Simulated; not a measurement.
**Mg3TiO4 and its Mg-free host: average intercalation voltage**

What average voltage does Mg3TiO4 give? Aim: an average intercalation voltage, for Mg3TiO4 and its Mg-free host, run from a script.

Program: an electronic-structure code, driven from Python. Level of theory: DFT PBE, plane waves, PAW. These are calculated values, not measurements.

**The experiment to reproduce.**

Magnesium, hexagonal close-packed (P6₃/mmc)

Q: What is the spacing of the hexagonal planes?
A: STEM fringes in the Mg layers of a Mg/Co multilayer give c/2 = 0.26 ± 0.01 nm, matching bulk Mg [3]. This agrees with the hexagonal close-packed structure but is too coarse to test a computed c.

Q: How stiff is it?
A: Nanoindentation of a diamond-polished polycrystal gives a Young modulus of 38 ± 2 GPa [2], below the usual 45 GPa or so.

Q: How well does it conduct?
A: At room temperature, a film on glass has a resistivity of 5.69 ± 0.06 μΩ cm, above the usual 4.4 μΩ cm or so, probably because of surface oxide or impurities [1]. Phonons and defects supply all of this, so a static, perfect crystal would show none.

Q: What do core-level spectra show?
A: XPS of an argon-sputtered film puts Mg 2p at 48.7 eV [6], a doubtful value about 1 eV below the usual one. In ball-milled Mg(B₃H₈)₂–MgH₂, a small, broad X-ray absorption peak near 1300 eV is assigned to metallic Mg at the surface [5].

Q: How does its deposition compare with sodium's?
A: In tetrahydrofuran, cyclic voltammetry places Mg deposition 0.57 V above that of Na [4], which is not a difference of standard potentials.

Sources

[1] "The highly tunable Mg-Ni-H switchable mirror system" (2005, arXiv:cond-mat/0503147)
[2] "Enhancing Magnesium Bioactivity for Biomedical Applications: Effects of Laser Texturing and Sandblasting on Surface Properties" (2024, doi:10.3390/ma17204978)
[3] "Investigation of the thermal stability of Mg/Co periodic multilayers for EUV applications" (2011, arXiv:1112.1292)
[4] "Magnesium-Sodium Hybrid Battery With High Voltage, Capacity and Cyclability" (2018, doi:10.3389/fchem.2018.00611)
[5] "Thermal Conversion of Unsolvated Mg(B3H8)2 to BH4– in the Presence of MgH2" (2021, doi:10.1021/acsaem.1c00159)
[6] "Destabilized Passivation Layer on Magnesium-Based Intermetallics as Potential Anode Active Materials for Magnesium Ion Batteries" (2019, doi:10.3389/fchem.2019.00007)

Compared below:

From “Thermoelastic equation of state and melting of Mg metal at high pressure and high temperature”, 2019, arxiv:1909.00645, for a powder of Mg at 300 K: lattice constant a 3.209 ± 0.002 Å; lattice constant c 5.211 ± 0.003 Å.

The results are compared with them further down.

## (1) Starting point

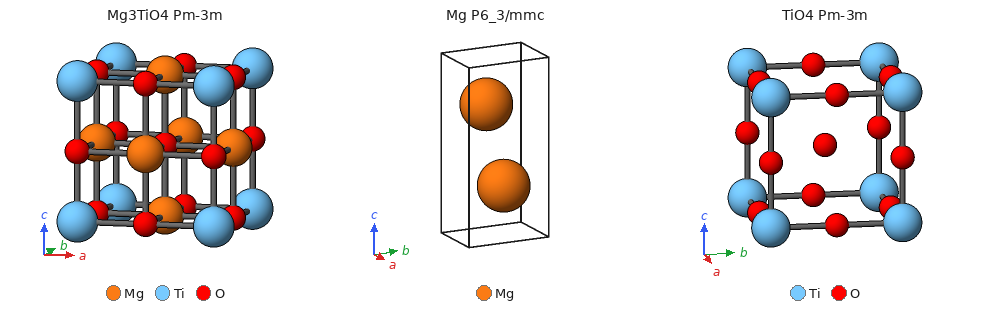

The starting structures, one conventional cell each, each at its own scale.

The script holds or builds the structure itself.

## (2) The code

File mg3tio4_voltage.py:

```python
from collections import Counter
import warnings

import dft as az
from ase.data import atomic_masses, atomic_numbers
import numpy as np

PHASES = {
    "Mg3TiO4": (
        [(4.313659, 0.0, 0.0), (0.0, 4.313659, 0.0), (0.0, 0.0, 4.313659)],
        [
            ("Mg", (0.0, 0.5, 0.5)),
            ("Mg", (0.5, 0.0, 0.5)),
            ("Mg", (0.5, 0.5, 0.0)),
            ("Ti", (0.0, 0.0, 0.0)),
            ("O", (0.5, 0.0, 0.0)),
            ("O", (0.5, 0.5, 0.5)),
            ("O", (0.0, 0.0, 0.5)),
            ("O", (0.0, 0.5, 0.0)),
        ],
    ),
    "Mg": (
        [(3.2093, 0.0, 0.0), (-1.60465, 2.779335, 0.0), (0.0, 0.0, 5.2103)],
        [
            ("Mg", (1 / 3, 2 / 3, 0.25)),
            ("Mg", (2 / 3, 1 / 3, 0.75)),
        ],
    ),
}
MOMENTS = {"Ti": 0.5}  # parallel starting moments in muB


def build(vectors, sites):
    crystal = az.Crystal(lattice=az.Lattice.of(vectors))
    for symbol, position in sites:
        crystal = crystal.atom(symbol, position)
    return crystal

POLARISED = {"TiO4", "Mg3TiO4"}


def run_phase(name, crystal):
    calc = crystal.calculation()
    calc = calc.functional("pbe").basis(420)
    calc = calc.scf(tolerance=1e-07).kpoints(spacing=0.3)
    calc = calc.occupations("fermi_dirac", width=0.1)
    calc = calc.band_table()
    if name in POLARISED:
        calc = calc.spin("collinear")
    calc = calc.relax(force_tolerance=0.03, cell=True)
    return calc.run(threads=1, backend="cpu")


def counts(outcome):
    return Counter(site.symbol for site in outcome.lattice.sites)


def gap_ev(outcome):
    # nan where the run reports no band edges: a metal, overlapping bands, or a gap that is small against the smearing
    edges = outcome.report.get("band_edges_ev")
    return edges[1] - edges[0] if edges else float("nan")

warnings.simplefilter("ignore", az.DeckWarning)

phases = {name: build(*cell) for name, cell in PHASES.items()}
for name in ["Mg3TiO4"]:
    phases[name] = phases[name].moments({e: m for e, m in MOMENTS.items() if e in phases[name].species()})
host = phases["Mg3TiO4"].resolved()
for site in phases["Mg3TiO4"].resolved().sites:
    if site.symbol == "Mg":
        host = host.vacancy("Mg", at=site.position)
phases["TiO4"] = host.resolved()

done = {name: run_phase(name, crystal) for name, crystal in phases.items()}

full, empty, metal = done["Mg3TiO4"], done["TiO4"], done["Mg"]
n = counts(full)["Mg"]
reaction = full.report["energy_sigma0_ev"] - empty.report["energy_sigma0_ev"] - n * metal.report["energy_sigma0_ev"] / len(metal.lattice.sites)
voltage = -reaction / (2 * n)
v_full, v_empty = (abs(np.linalg.det(o.lattice.cell_ang)) for o in (full, empty))
print(f"average voltage {voltage:.3f} V for {n} Mg per cell")
print(f"cell volume {v_empty:.2f} -> {v_full:.2f} A^3 on insertion ({100 * (v_full / v_empty - 1):+.1f} %)")
for o in (full, empty):
    print([f"{s.symbol}{m:+.2f}" for s, m in zip(o.lattice.sites, o.report["site_moments_mub"]) if abs(m) > 0.05])
mass = sum(k * atomic_masses[atomic_numbers[e]] for e, k in counts(full).items())
capacity = 26801 * 2 * n / mass
print(f"capacity {capacity:.0f} mAh/g of the full compound, energy {capacity * voltage:.0f} Wh/kg")
```

## (3) The input behind the calls

The engine receives this input (first run):

```yaml
crystal:
  lattice:
    - [4.313659, 0.0, 0.0]
    - [0.0, 4.313659, 0.0]
    - [0.0, 0.0, 4.313659]
  atoms:
    - { symbol: Mg, position: [0.0, 0.5, 0.5] }
    - { symbol: Mg, position: [0.5, 0.0, 0.5] }
    - { symbol: Mg, position: [0.5, 0.5, 0.0] }
    - { symbol: Ti, position: [0.0, 0.0, 0.0] }
    - { symbol: O, position: [0.5, 0.0, 0.0] }
    - { symbol: O, position: [0.5, 0.5, 0.5] }
    - { symbol: O, position: [0.0, 0.0, 0.5] }
    - { symbol: O, position: [0.0, 0.5, 0.0] }
basis:
  ecutwfc: 420.0
kpoints:
  mp_grid:
    kspacing: 0.3
hamiltonian:
  xc: pbe
magnetization:
  spin_polarized: true
  per_species:
    Ti: 0.5
scf:
  convergence:
    dr2_threshold: 1.0e-07
  occupations:
    method: fermi_dirac
    width: 0.1
relax:
  f_tol: 0.03
  cell: {}
output:
  eigenvalues: true
```

## (4) Running it

Launch:

```bash
$ python mg3tio4_voltage.py
```

The log of the run:

```text
average voltage 2.571 V for 3 Mg per cell
cell volume 58.66 -> 80.17 A^3 on insertion (+36.7 %)
['Ti+1.22']
['Ti-0.11', 'O+0.64', 'O+1.97', 'O+0.64', 'O+0.64']
capacity 870 mAh/g of the full compound, energy 2237 Wh/kg
```

Wall time 24 s (1 thread of Intel Xeon 6975P-C (Granite Rapids), shared host); peak memory 0.5 GiB.

## (5) What changed from run to run

The engine's inputs for the other runs:

Run 2, against run 1:

```diff
@@ -3,3 +3,3 @@
-    - [4.313659, 0.0, 0.0]
-    - [0.0, 4.313659, 0.0]
-    - [0.0, 0.0, 4.313659]
+    - [3.2093, 0.0, 0.0]
+    - [-1.60465, 2.779335, 0.0]
+    - [0.0, 0.0, 5.2103]
@@ -7,8 +7,2 @@
-    - { symbol: Mg, position: [0.0, 0.5, 0.5] }
-    - { symbol: Mg, position: [0.5, 0.0, 0.5] }
-    - { symbol: Mg, position: [0.5, 0.5, 0.0] }
-    - { symbol: Ti, position: [0.0, 0.0, 0.0] }
-    - { symbol: O, position: [0.5, 0.0, 0.0] }
-    - { symbol: O, position: [0.5, 0.5, 0.5] }
-    - { symbol: O, position: [0.0, 0.0, 0.5] }
-    - { symbol: O, position: [0.0, 0.5, 0.0] }
+    - { symbol: Mg, position: [0.3333333333333333, 0.6666666666666666, 0.25] }
+    - { symbol: Mg, position: [0.6666666666666666, 0.3333333333333333, 0.75] }
@@ -22,4 +15,0 @@
-magnetization:
-  spin_polarized: true
-  per_species:
-    Ti: 0.5
```

Run 3, against run 1:

```diff
@@ -7,3 +6,0 @@
-    - { symbol: Mg, position: [0.0, 0.5, 0.5] }
-    - { symbol: Mg, position: [0.5, 0.0, 0.5] }
-    - { symbol: Mg, position: [0.5, 0.5, 0.0] }
```

Lines on the test bed's own set-up are left out of the output.

## (6) The runs side by side

From the records of these 3 runs:

```csv
run,system,space group at the end,spin polarised,energy (eV/atom),final volume (Å³/atom),pressure (GPa),moment (μB/cell),SCF cycles in all,CPU time (s)
1,Mg3TiO4 (8 atoms),Pm-3m,yes,-1318.8152,10.02,-0.01,1.94,28,8.9
2,Mg (2 atoms),P6_3/mmc,not set,-1923.8158,22.97,0.00,0.00,13,1.7
3,TiO4 (5 atoms),Pm-3m,yes,-952.7299,11.73,-0.04,4.00,77,13
```

Energies are extrapolated to zero smearing width, as in the script. Totals carry meaning only in balanced differences at one level of theory.

## (7) Path of the relaxation of run 1

Step by step:

```csv
step,energy from step 1 (eV/cell),largest force component (eV/Å),pressure (GPa),volume (Å³)
1,0.0000,0.0000,-0.18,80.27
2,-0.0002,0.0000,-0.09,80.22
3,-0.0004,0.0000,0.00,80.17
4,0.0002,0.0000,-0.01,80.17
```

Step 1 is the start. Step 4 repeats the geometry before it on a plane-wave basis chosen anew for that cell, so its energy need not be comparable with the rows above.

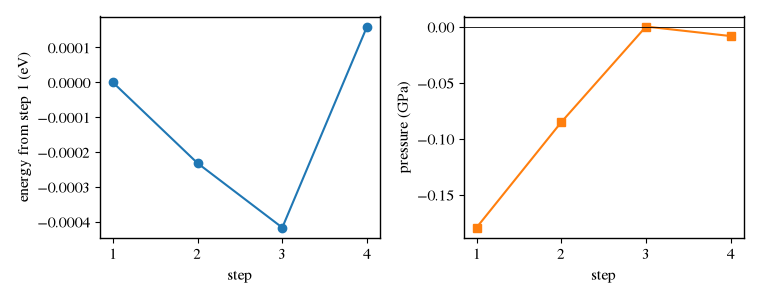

Energy and pressure along the relaxation.

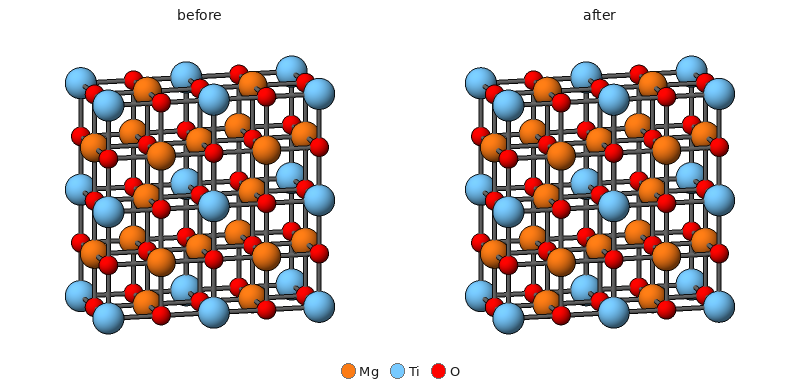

The structure before (left) and after (right) the relaxation, drawn at the same scale. The change is too small to see at this scale.

|  | before | after | change |
| --- | --- | --- | --- |
| a (Å) | 4.314 | 4.312 | 0.0 % |
| b (Å) | 4.314 | 4.312 | 0.0 % |
| c (Å) | 4.314 | 4.312 | 0.0 % |
| volume (Å³/atom) | 10.03 | 10.02 | -0.1 % |
| shortest distance (Å) | 2.157 | 2.156 | 0.0 % |
| space group (0.01 Å) | Pm-3m | Pm-3m | same |

The run keeps the 48 symmetry operations of the start, so it could not have lowered the symmetry.

## (8) The relaxation of run 2, step by step

The steps of the relaxation:

| step | energy from step 1 (eV/cell) | largest force component (eV/Å) | pressure (GPa) | volume (Å³) |
| --- | --- | --- | --- | --- |
| 1 | 0.0000 | 0.0000 | -0.41 | 46.47 |
| 2 | -0.0007 | 0.0000 | -0.08 | 46.04 |
| 3 | -0.0007 | 0.0000 | 0.00 | 45.93 |
| 4 | -0.0007 | 0.0000 | 0.00 | 45.93 |

Step 1 is the start. Step 4 repeats the geometry before it on a plane-wave basis chosen anew for that cell, so its energy need not be comparable with the rows above.

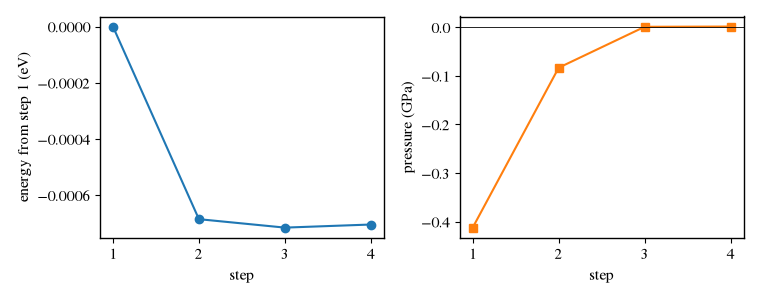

Energy and pressure along the relaxation.

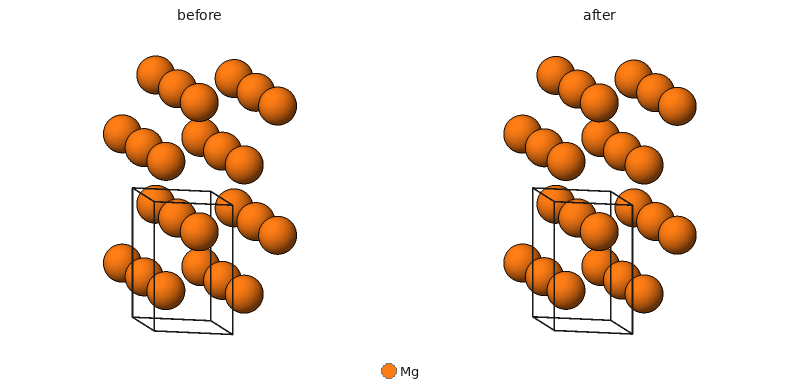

Before and after, at one scale. The change is too small to see at this scale.

|  | before | after | change |
| --- | --- | --- | --- |
| a (Å) | 3.209 | 3.196 | -0.4 % |
| b (Å) | 3.209 | 3.196 | -0.4 % |
| c (Å) | 5.210 | 5.193 | -0.3 % |
| volume (Å³/atom) | 23.24 | 22.97 | -1.2 % |
| shortest distance (Å) | 3.197 | 3.185 | -0.4 % |
| space group (0.01 Å) | P6_3/mmc | P6_3/mmc | same |

The run keeps the 24 symmetry operations of the start, so it could not have lowered the symmetry.

## (9) What came out

| quantity | value |
| --- | --- |
| average voltage | 2.571 V |
| capacity | 870 mAh/g |
| runs compared | 3 |

**Reading.** The voltage is an average between the two end compositions, without entropy or volume terms. The average voltage against Mg metal is 2.571 V for 3 Mg a cell, and insertion changes the volume by +36.7 %. In run 1, the volume shrank by 0.1 % over 2 moves, and the space group stayed Pm-3m. A measured lattice constant a of Mg is 3.209 Å (300 K; powder; quoted in “Thermoelastic equation of state and melting of Mg metal at high pressure and high temperature”, 2019, arxiv:1909.00645); the calculated 3.196 Å misses it by -0.4 %. A measured lattice constant c of Mg is 5.211 Å (300 K; powder; quoted in “Thermoelastic equation of state and melting of Mg metal at high pressure and high temperature”, 2019, arxiv:1909.00645); the calculated 5.193 Å misses it by -0.4 %. 2 values of this kind are on record (5.211 to 5.213 Å); this one was drawn at random, those with a stated uncertainty first. That is the cell relaxed with PBE, without thermal expansion or zero-point motion. In run 2, over 2 moves the cell shrank by 1.2 % in volume, and the space group stayed P6_3/mmc. Reading the output:
- For the metals among these cells the mesh is coarse, so their volumes and pressures are rough.
- The program warned that this SCF threshold is loose for forces or stresses.
- The emptied host keeps the framework's symmetry and may not be a stable phase; the voltage is an average over full removal at zero temperature. Magnetic phases start from parallel moments and may not end in their lowest magnetic state. Mesh, spin state and self-interaction can shift such a voltage by tenths of a volt. It is a formal energy of removing every such ion; where the cations can't give all the electrons, the anions are oxidised, and no electrode works so.
